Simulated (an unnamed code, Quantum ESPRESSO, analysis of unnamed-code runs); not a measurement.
# Al₂ZnS₄ (Fd-3m): migration barriers side by side

What do single jumps of point defects cost in Al₂ZnS₄ (Fd-3m)? 4 of them are compared.

Plane-wave DFT (PBEsol) in the unnamed code. For each hop both ends were relaxed and joined by a climbing-image band in a supercell, at fixed charge and with no image-charge correction. Cells with an odd electron count are spin-polarised. Left out are bands with an unsampled step, a second maximum, a lower structure on the way or a barrier under 0.03 eV, hosts that distort, and hops whose barrier moves by over a quarter on a mesh of more points; some further systems are held out of this collection. These are calculated values, not measurements.

**1. The hops**

A hop between unlike places has two barriers. The larger one, the climb from the lower place, is used for the ranking. Forward is the direction in which the atom was set to move. A move is called local where the atom goes under 2 Å and keeps its one covalent partner, or under 1.7 Å into a vacancy: alone, such a move is unlikely to carry an atom through the crystal.

| hop | charge | kind | largest displacement of an atom (Å) | forward (eV) | backward (eV) | host atoms | k-points | core time |
| --- | --- | --- | --- | --- | --- | --- | --- | --- |
| V_Zn hop | 0 | jump | 4.25 | 0.68 | 0.68 | 56 | one point at (¼, ¼, ¼) | 50 min |
| V_Zn hop | −2 | jump | 4.24 | 0.73 | 0.73 | 56 | one point at (¼, ¼, ¼) | 40 min |
| V_S hop, path a | +2 | jump | 3.44 | 1.45 | 1.45 | 56 | one point at (¼, ¼, ¼) | 64 min |
| V_S hop, path b | +2 | jump | 3.13 | 2.12 | 2.12 | 56 | one point at (¼, ¼, ¼) | 2.5 h |

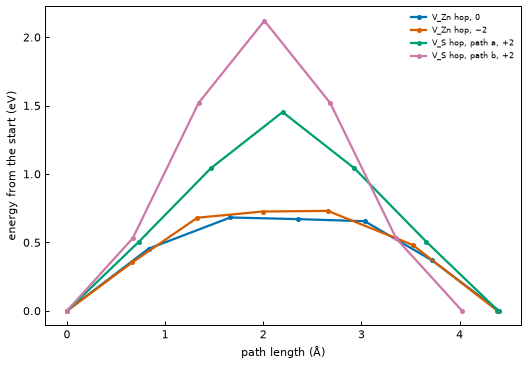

Energy along the bands.

**2. The surroundings of the moving atom**

For the atom that moves farthest (on an interstitialcy path it can be the one pushed off its site), the atoms within 15 % of the nearest distance describe the place that it leaves and the one that it passes.

| hop | charge | at the start | at the top | larger barrier (eV) |
| --- | --- | --- | --- | --- |
| V_Zn hop | 0 | 4 S at 2.30 to 2.35 Å | 3 S at 2.34 Å | 0.68 |
| V_Zn hop | −2 | 4 S at 2.31 to 2.35 Å | 3 S at 2.36 Å | 0.73 |
| V_S hop, path a | +2 | 1 Zn at 2.31 Å and 3 Al at 2.38 to 2.42 Å | 1 Al at 2.25 Å and 2 Zn at 2.45 Å | 1.45 |
| V_S hop, path b | +2 | 1 Zn at 2.37 Å and 3 Al at 2.37 to 2.43 Å | 2 Al at 2.19 Å | 2.12 |

**3. Checks on the paths found**

Single points at start, top and end test the sampling and the functional without new bands. The modes of the moving atom, with the host held, give a rough attempt frequency.

Forward barriers in eV:

| hop | charge | band | mesh of more points | HSE06 | LDA | attempt frequency (THz) |
| --- | --- | --- | --- | --- | --- | --- |
| V_Zn hop | 0 | 0.68 | 0.76 | - | 0.73 | - |
| V_Zn hop | −2 | 0.73 | 0.76 | - | 0.80 | - |
| V_S hop, path a | +2 | 1.45 | 1.48 | 1.47 | - | - |
| V_S hop, path b | +2 | 2.12 | 2.07 | 2.30 | - | 7.0 |

**4. Outcome**

```
larger barrier, V_Zn hop, charge 0             : 0.68 eV
larger barrier, V_Zn hop, charge minus 2       : 0.73 eV
larger barrier, V_S hop, path a, charge plus 2 : 1.45 eV
larger barrier, V_S hop, path b, charge plus 2 : 2.12 eV
```

Of the jumps kept, the larger barrier is lowest for V_Zn hop at charge 0 (0.68 eV) and highest for V_S hop, path b at charge +2 (2.12 eV). By element, the lowest of these is 0.68 eV for Zn and 1.45 eV for S. With an assumed prefactor of 1e13 per second, one uphill hop a second along one path needs about 260 K for V_Zn hop (0) and 820 K for V_S hop, path b (+2). Where one path was run at two charges, the barriers lie within 0.1 eV. Whether the added carriers are bound to the defect, and whether each charge is stable, wasn't tested. On the 4 checked, the second mesh moves a barrier by up to 0.08 eV, so hops closer than that aren't ranked. For bands at (¼, ¼, ¼) the second mesh holds only that point and its sign variants, which is a weak test. HSE06 changes 2 forward barriers by 0.02 to 0.18 eV. LDA changes 2 forward barriers by 0.05 to 0.07 eV. These are barriers of single jumps: diffusion also needs the defects, whose formation energies aren't counted here, and a chain of jumps that crosses the crystal. Other paths weren't searched, and for 1 of the 4 hops the top wasn't tested as a first-order saddle. Periodic copies stand 10.0 Å apart or more.

Wall times in the study that this comes from, which may hold more runs than are used here, on shared hosts:

| program | run | level | formula | atoms | charge | k-mesh | cutoff | hardware | runs | wall time |
| --- | --- | --- | --- | --- | --- | --- | --- | --- | --- | --- |
| unnamed code | cell relaxation | PBEsol | Al2ZnS4 | 14 | 0 | 5×5×5 | 420 eV | 4 threads of AMD EPYC 7R43 (Zen 3) | 1 | 15 s |
| unnamed code | relaxation of atoms | PBEsol | Al16Zn8S31 | 55 | +2 | 1×1×1 | 420 eV | 4 threads of AMD EPYC 7R43 (Zen 3) | 2 | 96 to 98 s each |
| unnamed code | nudged elastic band | PBEsol | Al16Zn8S31 | 55 | +2 | 1×1×1 | 420 eV | 4 threads of AMD EPYC 7R43 (Zen 3) | 1 | 13 min |
| unnamed code | SCF | PBEsol | Al16Zn8S31 | 55 | +2 | 1×1×1 to 2×2×2 | 420 eV | 4 threads of AMD EPYC 7R43 (Zen 3) | 4 | 27 to 68 s each |
| unnamed code | SCF | HSE06 | Al16Zn8S31 | 55 | +2 | 1×1×1 | 420 eV | 4 threads of AMD EPYC 7R43 (Zen 3) | 3 | 4.4 to 5.8 min each |
| unnamed code | cell relaxation | PBEsol | Al2ZnS4 | 14 | 0 | 5×5×5 | 420 eV | 4 threads of Arm Neoverse V1 | 1 | 11 s |
| unnamed code | relaxation of atoms | PBEsol | Al16Zn7S32 | 55 | -2 to 0 | 1×1×1 | 420 eV | 4 threads of Arm Neoverse V1 | 4 | 38 to 64 s each |
| unnamed code | nudged elastic band | PBEsol | Al16Zn7S32 | 55 | -2 to 0 | 1×1×1 | 420 eV | 4 threads of Arm Neoverse V1 | 2 | 8.7 to 9.7 min each |
| unnamed code | SCF | PBEsol | Al16Zn7S32 | 55 | -2 to 0 | 1×1×1 to 2×2×2 | 420 eV | 4 threads of Arm Neoverse V1 | 7 | 19 to 45 s each |
| unnamed code | SCF | LDA | Al16Zn7S32 | 55 | -2 to 0 | 1×1×1 | 420 eV | 4 threads of Arm Neoverse V1 | 6 | 11 to 16 s each |
| unnamed code | saddle search | PBEsol | Al16Zn7S32 | 55 | -2 to 0 | 1×1×1 | 420 eV | 4 threads of Arm Neoverse V1 | 2 | 3.1 to 3.3 min each |
| unnamed code | phonons of some atoms | PBEsol | Al16Zn7S32 | 55 | -2 to 0 | 1×1×1 | 420 eV | 4 threads of Arm Neoverse V1 | 4 | 79 s to 3.4 min each |
| unnamed code | relaxation of atoms | PBEsol | Al16Zn8S31 | 55 | +2 | 1×1×1 | 420 eV | 16 threads of Arm Neoverse N1 | 2 | 29 to 33 s each |
| unnamed code | nudged elastic band | PBEsol | Al16Zn8S31 | 55 | +2 | 1×1×1 | 420 eV | 16 threads of Arm Neoverse N1 | 1 | 8.2 min |
| unnamed code | SCF | PBEsol | Al16Zn8S31 | 55 | +2 | 2×2×2 | 420 eV | 16 threads of Arm Neoverse N1 | 3 | 17 to 21 s each |
| unnamed code | SCF | HSE06 | Al16Zn8S31 | 55 | +2 | 1×1×1 | 420 eV | 16 threads of Arm Neoverse N1 | 3 | 1.9 to 2.3 min each |
| unnamed code | saddle search | PBEsol | Al16Zn8S31 | 55 | +2 | 1×1×1 | 420 eV | 16 threads of Arm Neoverse N1 | 1 | 3.2 min |
| unnamed code | phonons of some atoms | PBEsol | Al16Zn8S31 | 55 | +2 | 1×1×1 | 420 eV | 16 threads of Arm Neoverse N1 | 2 | 45 s each |

[Logs are printed without paths, hosts, clocks, repeated set-up lines and the standing remarks that a program may print on its own settings, such as how far it seeks lower states.]

[Hosts, paths, dates, database ids (printed as entryN), source tags and the programs' standing remarks are cut or masked in the printed files.]

[This study's Quantum ESPRESSO runs used version 7.5.]
